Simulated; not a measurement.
# CdS: the cost of one run

Method: DFT PBEsol, scalar-relativistic, plane waves, PAW.

**1. Starting point**

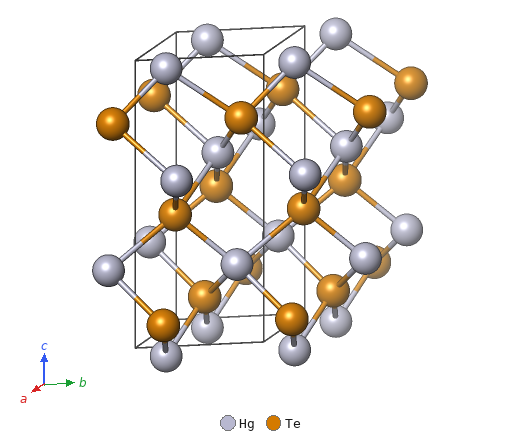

Start, viewed slightly off an axis; mercury light grey, tellurium orange. 2×2×1 cells are drawn. Atoms on the faces are drawn again on the opposite ones.

Structure file:

```cif
data_structure
_symmetry_space_group_name_H-M 'P 1'
_symmetry_Int_Tables_number 1
_cell_length_a 4.5129
_cell_length_b 4.5129
_cell_length_c 10.1563
_cell_angle_alpha 90.000
_cell_angle_beta 90.000
_cell_angle_gamma 120.000
_cell_volume 179.14
loop_
_atom_site_label
_atom_site_type_symbol
_atom_site_fract_x
_atom_site_fract_y
_atom_site_fract_z
_atom_site_occupancy
Hg1 Hg 0.35569 0.35569 0.00000 1
Hg2 Hg 0.00000 0.64431 0.66667 1
Hg3 Hg 0.64431 0.00000 0.33333 1
Te1 Te 0.45872 0.45872 0.50000 1
Te2 Te 0.00000 0.54128 0.16667 1
Te3 Te 0.54128 0.00000 0.83333 1
```

It goes back to an entry of the Materials Project, which need not be the stable form.

This cell was relaxed beforehand with the same method: volume 29.86 Å³/atom, gap on the mesh 0.35 eV.

**2. Swap Hg → Cd, Te → S**

The start of CdS: fractional positions of relaxed HgTe, cell scaled by 0.947, a guess from tabulated radii.

**3. A first look at the start (CdS)**

File input.yaml:

```yaml
crystal:
  lattice:
    - [4.2743876301, 0.0, 0.0]
    - [-2.1371938151, 3.7017282733, 0.0]
    - [0.0, 0.0, 9.6195167001]
  atoms:
    - { symbol: Cd, position: [0.3556896463, 0.3556896463, 0.0] }
    - { symbol: Cd, position: [0.0, 0.6443103537, 0.6666666667] }
    - { symbol: Cd, position: [0.6443103537, 0.0, 0.3333333333] }
    - { symbol: S, position: [0.4587185877, 0.4587185877, 0.5] }
    - { symbol: S, position: [0.0, 0.5412814123, 0.1666666667] }
    - { symbol: S, position: [0.5412814123, 0.0, 0.8333333333] }
basis:
  ecutwfc: 420
kpoints:
  mp_grid: { grid: [6, 6, 2] }
hamiltonian:
  xc: pbesol
scf:
  occupations: { method: gaussian, width: 0.1 }
output:
  forces: true
  stress: true
  eigenvalues: true
```

On the command line:

```bash
$ dft run input.yaml --threads 1 --pin off --max-ram 2560MiB --backend cpu --events-out ev --progress --plain --runs-dir out
```

**Question.** How long does this run take on 1 thread of Intel Xeon 6975P-C (Granite Rapids), shared host, and how much memory does it need?

About 3.4 s, with a peak of 0.4 GiB.
